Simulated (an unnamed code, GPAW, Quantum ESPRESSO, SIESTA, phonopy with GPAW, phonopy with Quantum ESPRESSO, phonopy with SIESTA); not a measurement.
## ZnS (F-43m): zone-centre modes from displaced atoms

Is this structure of ZnS (F-43m) stable at the zone centre, and do the programs agree?

Main program and level: unnamed code; DFT PBE, scalar-relativistic, plane waves, PAW (first level).

The experiments to compare with:

For ZnS, sphalerite (zinc blende) (untreated commercial multispectral-grade CVD/HIP polycrystalline window), “On the Surface Hardening of Zinc Sulfide Windows by Gallium Sulfide” (2024, pmc:11595366) gives, by powder X-ray diffraction: lattice constant a (cubic a, untreated; bracketed figure appears to be the next digit …) 5.411 Å [commercial polycrystalline ceramic window; bracketed digit ambiguous (next digit or …].

“Electronic, vibrational, and thermodynamic properties of ZnS (zincblende and rocksalt structure)” (2009, arxiv:0911.5022) quotes from earlier work for ZnS, zincblende (literature value, sample not described, 19 K): band gap (direct gap E0 at Gamma) 3.85 eV [literature value at 19 K; includes electron-phonon renormalization, which the paper puts …].

The database entry behind the starting cell differs from later determinations by our own check (about 0.1 % short), so it need not match the best structure at ambient conditions.

### 1. The starting structure

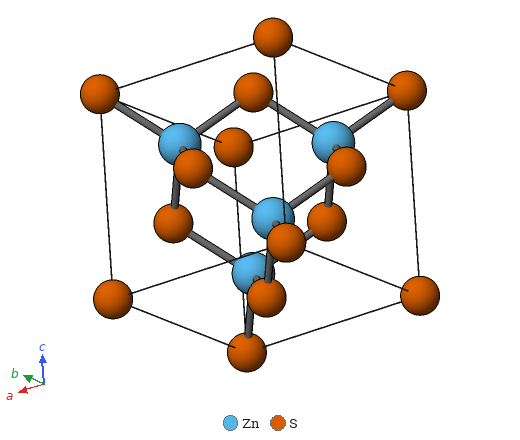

Start, viewed from a free direction; zinc blue, sulfur orange. This picture shows the conventional cell, with its axes. Bonds to atoms that aren't drawn are left out. Some periodic images of atoms are drawn too.

### 2. A first look

A cheap run with smearing and empty bands tells whether the crystal has a gap, which sets the smearing width and the k meshes later on.

Input file input.yaml:

```yaml
crystal:
  lattice:
    - [-2.702, 0.0, 2.702]
    - [0.0, 2.702, 2.702]
    - [-2.702, 2.702, 0.0]
  atoms:
    - { symbol: Zn, position: [0.25, 0.25, 0.25] }
    - { symbol: S, position: [0.0, 0.0, 0.0] }
kpoints:
  mp_grid: { grid: [6, 6, 6] }
hamiltonian:
  xc: pbe
scf:
  occupations: { method: gaussian, width: 0.1 }
output:
  forces: true
  stress: true
  eigenvalues: true
```

Command:

```
$ dft run input.yaml --threads 2 --pin off --max-ram 5120MiB --backend cpu --events-out ev --progress --plain --runs-dir out
```

Numbers of over 12 decimals in the logs are rounded to 6 here.

The program printed:

```text
Engine: dft, x86_64-unknown-linux-gnu
Pseudopotentials: kind: paw
Pseudopotential: Zn, paw, valence charge 12, recommended cutoff 420 eV (normal), Zn.paw
Pseudopotential: S, paw, valence charge 6, recommended cutoff 420 eV (normal), S.paw
Functional definition: PBE
  parameter kappa = 0.804
  parameter beta = 0.066725
  exchange = pbe_x(kappa = kappa, mu = beta*pi^2/3)
  correlation = pbe_c(beta = beta)
Crystal: 2 atoms, lattice volume = 39.454 Å³
Basis set: ecut = 420 eV, 749 PW (Γ), exchange–correlation on 54×54×54 points (8 copies of the dense FFT grid, shifted against one another)
Bands: 13, of which v1, the nominal top of the filled ones, is band 9 counted from 1 (8 counted from 0)
Symmetry: 24 space group operations
Space group: F-43m (ITA 216), of the structure as read, at distance tolerance 3.4e-5 Å
k-points: 16 of 216 (time reversal used)
[...]
E_aug_tail   = -0.000361  (compensation charges beyond the density's cutoff)
  E_ewald      = -1253.379294
  E_smearing   = -0.000000  (= −TS)
  E_closure    = -0.000000  (closes the sum)
  Σ components = -4222.727019   (vs F -4222.727019, Δ=0.00e0)
--- Forces (eV/Å), atoms counted from 1 ---
  atom   1  Zn     0.00000000     0.00000000     0.00000000
  atom   2  S     -0.00000000    -0.00000000     0.00000000
  max |Σ_I F_I| component: 4.63e-17 eV/Å
--- Stress (GPa, compression-positive) ---
        1.617475      -0.000000       0.000000
       -0.000000       1.617475       0.000000
        0.000000       0.000000       1.617475
  P = ⅓ Tr σ = 1.6175 GPa (16.175 kbar)
--- Band table (eV; the first three rows and the last of 16) ---
  k-point 0: bands = [... 5 lower, -0.0476, 5.7892, 5.7892, 5.7892, 7.8976, 12.1571, 12.1571, 12.1571]
  k-point 1: bands = [... 5 lower, -0.0495, 4.1064, 5.5431, 5.5431, 9.0063, 12.1433, 12.5564, 12.5564]
  k-point 2: bands = [... 5 lower, -0.0359, 1.8997, 5.1150, 5.1150, 9.2203, 12.8020, 12.8020, 13.6062]
  k-point 15: bands = [... 5 lower, 0.3066, 1.2090, 3.1649, 3.1923, 10.6253, 11.1242, 14.7680, 14.7909]
[key lines of the parts left out:]
SCF converged after 6 iterations
Free energy (F): -4222.727019 eV
Fermi energy:    6.846021 eV
```

Wall time 1.5 s (2 threads of AMD EPYC 9R14 (Zen 4), shared host); peak memory 0.35 GiB; 1.7 s of CPU time.

Numbers from this step:

```
pressure          : 1.617 GPa
gap on the k-mesh : 2.108 eV
volume per atom   : 19.73 Å³
```

A gap of 2.1 eV opens on this mesh, so the crystal is taken as an insulator; the start stands at 1.6 GPa.

### 3. Relaxation

Harmonic phonons need atoms free of forces, and the cell at zero pressure is wanted, so the reference level first brings cell and atoms to rest.

input.yaml, the sections that differ from step 2:

```yaml
kpoints:
  mp_grid: { grid: [8, 8, 8] }
scf:
  occupations: { method: gaussian, width: 0.02 }
relax:
  adjacent_minimum: "off"
  f_tol: 0.005
  max_steps: 80
  cell: { stress_tol: 0.05 }
# crystal, hamiltonian, output: as in step 2
```

The program printed:

```text
[...]
Crystal: 2 atoms, lattice volume = 39.454 Å³
Basis set: ecut = 420 eV, 749 PW (Γ), exchange–correlation on 54×54×54 points (8 copies of the dense FFT grid, shifted against one another)
Bands: 13, of which v1, the nominal top of the filled ones, is band 9 counted from 1 (8 counted from 0)
Symmetry: 24 space group operations
[...]
k-points: 29 of 512 (time reversal used)
[...]
SCF iter   1: F=—  HF=-4222.729577 eV  |F-HF|=—  |Δ(HF+E_count)|=         —  Δρ=5.92e-4  dr2=1.79e-4  ethr=1.77e-3  ⟨swp⟩=5.8  Hψ=2294  notcnv=0
[...]
SCF iter   6: F=-4222.729877 eV  HF=-4222.729877 eV  |F-HF|=8.13e-9  |Δ(HF+E_count)|=   5.33e-7  Δρ=3.60e-6  dr2=2.20e-9  ethr=5.56e-10  ⟨swp⟩=2.7  Hψ=1429  notcnv=0
SCF 1 converged in 6 iterations: F = -4222.729877 eV  dr2 = 2.20e-9
[...]
relax step   1: F+E_penalty+E_count = -4222.72987708 eV  Δ(F+E_penalty+E_count) = +0.000e0 eV  max|allowed force component| = 6.476e-17 eV/Å  Δτ_max = 0.0000 Å  P = +1.599 GPa  Ω = 39.454 Å³  (6 SCF iters, dr2 threshold 1.00e-7 eV, accepted)
[...]
relax step   2: F+E_penalty+E_count = -4222.73314442 eV  Δ(F+E_penalty+E_count) = -3.267e-3 eV  max|allowed force component| = 3.932e-17 eV/Å  Δτ_max = 0.0000 Å  P = +0.679 GPa  Ω = 39.944 Å³  energy of the carried Pulay correction = -2.050e-4 eV  (5 SCF iters, dr2 threshold 2.00e-7 eV, accepted)
[...]
relax step   4: F+E_penalty+E_count = -4222.73417737 eV  Δ(F+E_penalty+E_count) = -3.790e-4 eV  max|allowed force component| = 6.476e-17 eV/Å  Δτ_max = 0.0000 Å  P = +0.023 GPa  Ω = 40.314 Å³  stress off target by 2.34e-2 GPa  SCF on the basis re-selected at this cell (its energy is not comparable with the rows above)  (6 SCF iters)
basis re-selected at this cell: Δ(F+E_penalty+E_count) = -3.790e-4 eV, ΔP = -0.001 GPa vs the last step (what re-selecting the basis moved, of the pressure what is left beyond the Pulay correction that the steps carried, after the strain that the cell walked since its last selection, with what the two solves' SCF thresholds leave and, on support functions, any second-order correction that the steps lacked; it is no m [...]
SCF converged after 6 iterations
Free energy (F): -4222.734177 eV
[...]
Internal energy: -4222.734177 eV  (E = F + TS)
E sigma→0 (E₀):  -4222.734177 eV
Fermi energy:    6.517982 eV
[...]
--- Stress (GPa, compression-positive) ---
        0.023410      -0.000000       0.000000
       -0.000000       0.023410       0.000000
        0.000000       0.000000       0.023410
  P = ⅓ Tr σ = 0.0234 GPa (0.234 kbar)
--- Band table (eV; the first three rows and the last of 29) ---
  k-point 0: bands = [... 5 lower, -0.2683, 5.5098, 5.5098, 5.5098, 7.5260, 11.8941, 11.8941, 11.8941]
  k-point 1: bands = [... 5 lower, -0.2698, 4.4092, 5.3680, 5.3680, 8.3490, 11.7884, 12.1393, 12.1393]
  k-point 2: bands = [... 5 lower, -0.2668, 2.7282, 5.0583, 5.0583, 8.9154, 12.3772, 12.5011, 12.5011]
  k-point 28: bands = [... 5 lower, 0.1103, 1.0239, 2.8648, 2.8794, 11.2051, 11.4366, 13.3152, 13.7131]
--- Relaxed structure (3 steps of the walk, 3 accepted, 1 SCFs on fresh bases) ---
  F+E_penalty+E_count = -4222.73417737 eV   max|allowed force component| = 6.476e-17 eV/Å   (the final SCF, on the basis selected at the relaxed cell)
  cell:  # Å, volume = 40.3139 Å³
    - [-2.721499, 0, 2.721499]
    - [0, 2.721499, 2.721499]
    - [-2.721499, 2.721499, 0]
  atoms:
    - { symbol: Zn, position: [0.25, 0.25, 0.25] }
    - { symbol: S, position: [0, 0, 0] }
```

Run time: 2.3 s. Hardware: 2 threads; peak memory 0.39 GiB; 4.2 s of CPU time.

Step by step:

```tsv
step	energy less that of the first step (eV)	largest force component (eV/Å)	pressure (GPa)	volume (Å³)
1	0.0000	0.0000	1.60	39.45
2	-0.0033	0.0000	0.68	39.94
3	-0.0039	0.0000	0.02	40.31
4*	-0.0043	0.0000	0.02	40.31
```

Relaxation steps marked * repeat the geometry before them on a plane-wave basis chosen anew for their cell, so energy and pressure can jump there.

The run keeps the 24 symmetry operations that it works with, so distortions that break them were not tested.

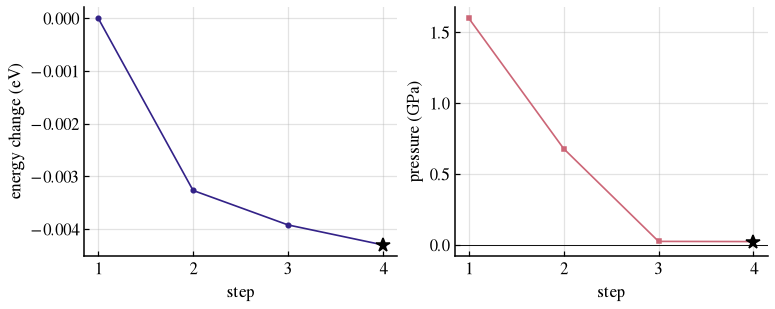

Energy and pressure along the relaxation. Stars mark steps on a basis chosen anew.

```tsv
conventional cell, symmetrised	before	after	change
a (Å)	5.404	5.443	+0.7 %
b (Å)	5.404	5.443	+0.7 %
c (Å)	5.404	5.443	+0.7 %
volume (Å³/atom)	19.73	20.16	+2.2 %
```

Final coordinates:

```
Zn S
1.0
    -2.72150    0.00000    2.72150
     0.00000    2.72150    2.72150
    -2.72150    2.72150    0.00000
Zn S
1 1
Direct
  0.25000 0.25000 0.25000
  0.00000 0.00000 0.00000
```

Numbers from this step:

| Quantity | Value |
| --- | --- |
| pressure | 0.02341 GPa |
| gap on the k-mesh | 2.016 eV |
| volume per atom | 20.16 Å³ |

### 4. Tight relaxation

Linear response wants forces and stress near zero, so the relaxation is tightened. Mesh or smearing change with it, which can move the cell a little.

input.yaml, the sections that differ from step 3:

```yaml
crystal:
  lattice:
    - [-2.7214990759, 0.0, 2.7214990759]
    - [0.0, 2.7214990759, 2.7214990759]
    - [-2.7214990759, 2.7214990759, 0.0]
  atoms:
    - { symbol: Zn, position: [0.25, 0.25, 0.25] }
    - { symbol: S, position: [0.0, 0.0, 0.0] }
scf:
  occupations: { method: fixed }
relax:
  adjacent_minimum: "off"
  f_tol: 0.001
  max_steps: 60
  cell: { stress_tol: 0.01 }
# kpoints, hamiltonian, output: as in step 3
```

The program printed:

```text
[...]
Crystal: 2 atoms, lattice volume = 40.314 Å³
Basis set: ecut = 420 eV, 749 PW (Γ), exchange–correlation on 54×54×54 points (8 copies of the dense FFT grid, shifted against one another)
Bands: 13, of which v1, the nominal top of the filled ones, is band 9 counted from 1 (8 counted from 0)
Symmetry: 24 space group operations
[...]
k-points: 29 of 512 (time reversal used)
[...]
SCF iter   1: F=—  HF=-4222.733979 eV  |F-HF|=—  |Δ(HF+E_count)|=         —  Δρ=5.99e-4  dr2=1.97e-4  ethr=1.77e-3  ⟨swp⟩=4.8  Hψ=1980  notcnv=0  defer=52
[...]
SCF iter   6: F=-4222.734177 eV  HF=-4222.734177 eV  |F-HF|=7.90e-9  |Δ(HF+E_count)|=   3.69e-7  Δρ=3.37e-6  dr2=2.17e-9  ethr=5.56e-10  ⟨swp⟩=7.0  Hψ=2054  notcnv=0
SCF 1 converged in 6 iterations: F = -4222.734177 eV  dr2 = 2.17e-9
[...]
relax step   1: F+E_penalty+E_count = -4222.73417737 eV  Δ(F+E_penalty+E_count) = +0.000e0 eV  max|allowed force component| = 3.701e-17 eV/Å  Δτ_max = 0.0000 Å  P = +0.023 GPa  Ω = 40.314 Å³  (6 SCF iters, dr2 threshold 1.00e-7 eV, accepted)
[...]
relax step   2: F+E_penalty+E_count = -4222.73417512 eV  Δ(F+E_penalty+E_count) = +2.245e-6 eV  max|allowed force component| = 5.551e-17 eV/Å  Δτ_max = 0.0000 Å  P = +0.010 GPa  Ω = 40.322 Å³  energy of the carried Pulay correction = -3.056e-6 eV  (4 SCF iters, dr2 threshold 1.36e-9 eV, accepted)
[...]
relax step   4: F+E_penalty+E_count = -4222.73417301 eV  Δ(F+E_penalty+E_count) = -5.093e-11 eV  max|allowed force component| = 2.776e-17 eV/Å  Δτ_max = 0.0000 Å  P = +0.000 GPa  Ω = 40.327 Å³  stress off target by 1.46e-4 GPa  SCF on the basis re-selected at this cell (its energy is not comparable with the rows above)  (5 SCF iters)
[...]
SCF converged after 5 iterations
Free energy (F): -4222.734173 eV
[...]
Internal energy: -4222.734173 eV  (E = F + TS)
E sigma→0 (E₀):  -4222.734173 eV
Fermi energy:    5.505490 eV
[...]
--- Stress (GPa, compression-positive) ---
        0.000146       0.000000       0.000000
        0.000000       0.000146       0.000000
        0.000000       0.000000       0.000146
  P = ⅓ Tr σ = 0.0001 GPa (0.001 kbar)
--- Band table (eV; the first three rows and the last of 29) ---
  k-point 0: bands = [... 5 lower, -0.2717, 5.5055, 5.5055, 5.5055, 7.5203, 11.8901, 11.8901, 11.8901]
  k-point 1: bands = [... 5 lower, -0.2733, 4.4051, 5.3638, 5.3638, 8.3434, 11.7841, 12.1351, 12.1351]
  k-point 2: bands = [... 5 lower, -0.2702, 2.7247, 5.0543, 5.0543, 8.9101, 12.3721, 12.4968, 12.4968]
  k-point 28: bands = [... 5 lower, 0.1066, 1.0213, 2.8621, 2.8764, 11.2009, 11.4308, 13.3102, 13.7090]
--- Relaxed structure (3 steps of the walk, 3 accepted, 1 SCFs on fresh bases) ---
[...]
cell:  # Å, volume = 40.3275 Å³
    - [-2.721804, 0, 2.721804]
    - [0, 2.721804, 2.721804]
    - [-2.721804, 2.721804, 0]
  atoms:
    - { symbol: Zn, position: [0.25, 0.25, 0.25] }
    - { symbol: S, position: [0, 0, 0] }
```

Wall time 2.1 s (2 threads); peak memory 0.38 GiB; 3.8 s of CPU time.

Little changed from the start: no atom moved by 0.005 Å and no cell edge by 0.1 %.

Worked out from the results:

- pressure: 1.46e-4 GPa
- gap on the k-mesh: 2.015 eV

The pressure is down to 1.5e-4 GPa, small enough for phonons.

### 5. Reference phonons by linear response

Linear response needs no supercell and no finite shift, so it serves as the reference. The response to a field is asked too, for the Born charges and infrared strengths.

input.yaml, the sections that differ from step 4:

```yaml
crystal:
  lattice:
    - [-2.7218044871, 0.0, 2.7218044871]
    - [0.0, 2.7218044871, 2.7218044871]
    - [-2.7218044871, 2.7218044871, 0.0]
  atoms:
    - { symbol: Zn, position: [0.25, 0.25, 0.25] }
    - { symbol: S, position: [0.0, 0.0, 0.0] }
output:
  eigenvalues: true
phonons:
  method: dfpt
  dielectric: true
  rigid_motions: translations
# kpoints, hamiltonian, scf: as in step 4
# relax: removed
```

The program printed:

```text
[...]
Crystal: 2 atoms, lattice volume = 40.327 Å³
Basis set: ecut = 420 eV, 749 PW (Γ), exchange–correlation on 54×54×54 points (8 copies of the dense FFT grid, shifted against one another)
Bands: 13, of which v1, the nominal top of the filled ones, is band 9 counted from 1 (8 counted from 0)
Symmetry: 24 space group operations
k-points: 95 of 512 (irreducible under 4 space group operations, time reversal used)
[...]
SCF iter   1: F=—  HF=-4222.733949 eV  |F-HF|=—  |Δ(HF+E_count)|=         —  Δρ=5.99e-4  dr2=1.98e-4  ethr=1.77e-3  ⟨swp⟩=4.8  Hψ=6438  notcnv=0  defer=180
[...]
SCF iter   7: F=-4222.734173 eV  HF=-4222.734173 eV  |F-HF|=3.27e-11  |Δ(HF+E_count)|=   9.36e-9  Δρ=4.50e-7  dr2=6.83e-11  ethr=1.00e-12  ⟨swp⟩=6.6  Hψ=8395  notcnv=0
SCF 1 converged in 7 iterations: F = -4222.734173 eV  dr2 = 6.83e-11
[...]
DFPT response loops at Γ: preconditioner auto → none (the input reference at scf.mixing.eps_inf says where Resta's filter doesn't serve); β = 0.50; Broyden in place of MSR1
── the response to a field inside a basis, on 8×8×8 k-points: an SCF that follows is theirs, and a resumed run solves both again ──
Bands: 10, of which v1, the nominal top of the filled ones, is band 9 counted from 1 (8 counted from 0)
k-points: 60 of 512 (irreducible under 6 space group operations, time reversal used)
[...]
Eigensolver: Dense (60 Hₖ)
SCF iter   1: F=—  HF=-4222.734187 eV  |F-HF|=—  |Δ(HF+E_count)|=         —  Δρ=1.91e-4  dr2=5.34e-6  ethr=1.00e-1
[...]
SCF iter   4: F=-4222.734184 eV  HF=-4222.734184 eV  |F-HF|=2.20e-8  |Δ(HF+E_count)|=   1.87e-6  Δρ=1.28e-5  dr2=4.53e-8  ethr=1.23e-8
SCF 1 converged in 4 iterations: F = -4222.734184 eV  dr2 = 4.53e-8
[...]
WARN: field response: ε∞ stands inside a basis, on 8×8×8 points; the force constants stand on the 8×8×8 k-mesh, whose period is 12.78 times the interband length at k = (0.0000, 0.0000, 0.0000), direct gap 2.015 eV, under 14: take them and everything formed from them as unconverged, and compare with a denser kpoints.mp_grid
SCF converged after 7 iterations
Free energy (F): -4222.734173 eV
[...]
Internal energy: -4222.734173 eV  (E = F + TS)
E sigma→0 (E₀):  -4222.734173 eV
Fermi energy:    5.505486 eV
[...]
--- Band table (eV; the first three rows and the last of 95) ---
  k-point 0: bands = [... 5 lower, -0.2717, 5.5055, 5.5055, 5.5055, 7.5203, 11.8901, 11.8901, 11.8901]
  k-point 1: bands = [... 5 lower, -0.2733, 4.4051, 5.3638, 5.3638, 8.3434, 11.7841, 12.1351, 12.1351]
  k-point 2: bands = [... 5 lower, -0.2702, 2.7247, 5.0543, 5.0543, 8.9101, 12.3721, 12.4968, 12.4968]
  k-point 94: bands = [... 5 lower, -0.0634, 1.0331, 3.3635, 3.3635, 8.9573, 9.5726, 16.3072, 17.2960]
--- Phonons (Γ-DFPT): 2 representative perturbations + reference, on 95 of 512 k-points (Σ response iterations 6) ---
  k mesh reduced under 4 symmetry operations, with k and −k counted as one. Each operation leaves every solved perturbation unchanged. A smaller set is not considered because the run solves the response to a homogeneous field
  ASR residual: 3.768e-4 → 0.000e0 eV/Å²; symmetrization residual: 1.205e-6 eV/Å²
  ASR residual per site (eV/Å²): 1.03e-4 3.77e-4
  Γ frequencies (cm⁻¹): 0.00 0.00 0.00 260.02 260.02 260.02
  ε∞ (high-frequency dielectric tensor):
        5.947788     0.000000     0.000000
        0.000000     5.947788     0.000000
        0.000000     0.000000     5.947788
  ε⁰ (static dielectric tensor: ions relaxed, cell fixed):
        9.383449     0.000000     0.000000
        0.000000     9.383449    -0.000000
        0.000000    -0.000000     9.383449
  ε⁰ − ε∞ (ionic part):
        3.435661     0.000000     0.000000
        0.000000     3.435661    -0.000000
        0.000000    -0.000000     3.435661
  softest optical mode at Γ: 260.02 cm⁻¹; the repairs (sum rule, projections) moved no ω² at Γ by more than (1.80 cm⁻¹)²
  Born effective charges Z* (e; rows j = field, columns β = displacement):
    site 0:
         2.02363    0.00000    0.00000
         0.00000    2.02363    0.00000
         0.00000   -0.00000    2.02363
    site 1:
        -2.02363   -0.00000   -0.00000
        -0.00000   -2.02363   -0.00000
        -0.00000    0.00000   -2.02363
  Z* charge neutrality: 4.157e-4 e pre-enforcement
  solved inside a basis spanned on kpoints, on 8×8×8 k-points, its susceptibility summed on 12×12×12: ε∞ is read to err by 1.6e-2, Z* by 1.3e-2 e (field_mesh: kpoints solves on kpoints); Z* is corrected for what the basis lacks
  optical modes at Γ without the LO–TO term, one row a degenerate level:
      ω (cm⁻¹)  modes    IR ((D/Å)²/amu)
        260.02      3            13.1757
  optical modes at Γ + LO–TO along q̂ = [1.0000, 0.0000, 0.0000]:
      ω (cm⁻¹)  modes    IR ((D/Å)²/amu)
        260.02      2             8.7838
        326.59      1             4.3919
  optical modes at Γ + LO–TO along q̂ = [0.0000, 1.0000, 0.0000]:
      ω (cm⁻¹)  modes    IR ((D/Å)²/amu)
        260.02      2             8.7838
        326.59      1             4.3919
  optical modes at Γ + LO–TO along q̂ = [0.0000, 0.0000, 1.0000]:
      ω (cm⁻¹)  modes    IR ((D/Å)²/amu)
        260.02      2             8.7838
        326.59      1             4.3919
```

Wall time 14 s (2 threads); peak memory 0.58 GiB.

Numbers from this step:

```yaml
sum_rule_residual_before_enforcement: 3.77e-4 eV/Å²
miss_of_the_charge_sum_rule: 4.16e-4 e
estimated_error_of_the_dielectric_tensor: 0.01586
estimated_error_of_the_born_charges: 0.01270 e
highest_optical_zone_centre_mode_no_lo_to_term: 260.0 cm⁻¹
lowest_optical_zone_centre_mode: 260.0 cm⁻¹
mean_high_frequency_dielectric_constant: 5.948
largest_born_charge_in_size_third_of_the_trace: 2.024 e
mean_static_dielectric_constant: 9.383
highest_mode_moved_by_the_lo_to_term: 326.6 cm⁻¹
```

No LO-TO term; unit eigenvectors of the mass-weighted matrix. Modes at Γ, with each element's share of the kinetic energy:

```tsv
mode	frequency (cm⁻¹)	symmetry	Zn %	S %
1	0.0	T2	67	33
2	0.0	T2	67	33
3	0.0	T2	67	33
4	260.0	T2	33	67
5	260.0	T2	33	67
6	260.0	T2	33	67
```

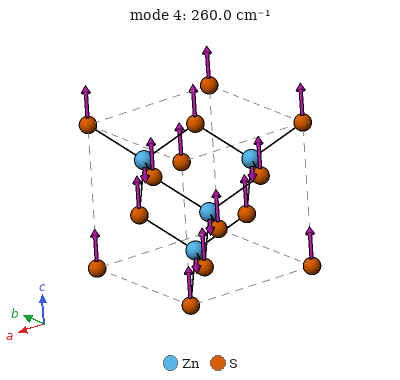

Displacement patterns of mode 4 at Γ; arrows are exaggerated. Bonds to atoms that aren't drawn are left out. Some periodic images of atoms are drawn too.

Transverse modes. Infrared lines, with heights relative to the strongest:

```tsv
position (cm⁻¹)	label	IR intensity ((D/Å)²/amu), degenerate modes summed, relative
260	T2	100
```

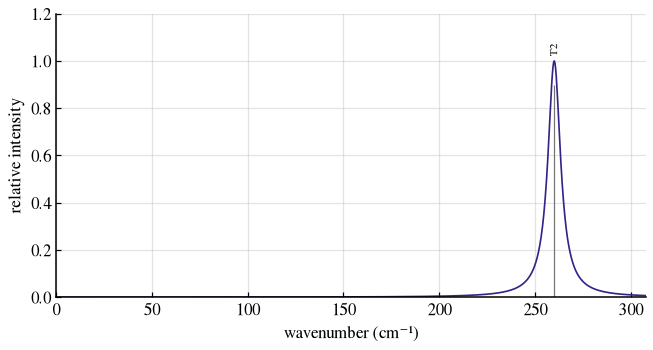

The infrared spectrum, broadened with Lorentzians of width 8 cm⁻¹; bars mark the lines.

The lowest optical mode at Γ lies at 260 cm⁻¹.

(Continued in part 2 of 3.)

[Host names and launcher messages were left out of these logs when they were recorded.]

[Logs are printed without paths, hosts, clocks, repeated set-up lines and the standing remarks that a program may print on its own settings, such as how far it seeks lower states.]

[Hosts, paths, dates, database ids (printed as entryN), source tags and the programs' standing remarks are cut or masked in the printed files.]

[This study's Quantum ESPRESSO runs used version 7.5.]
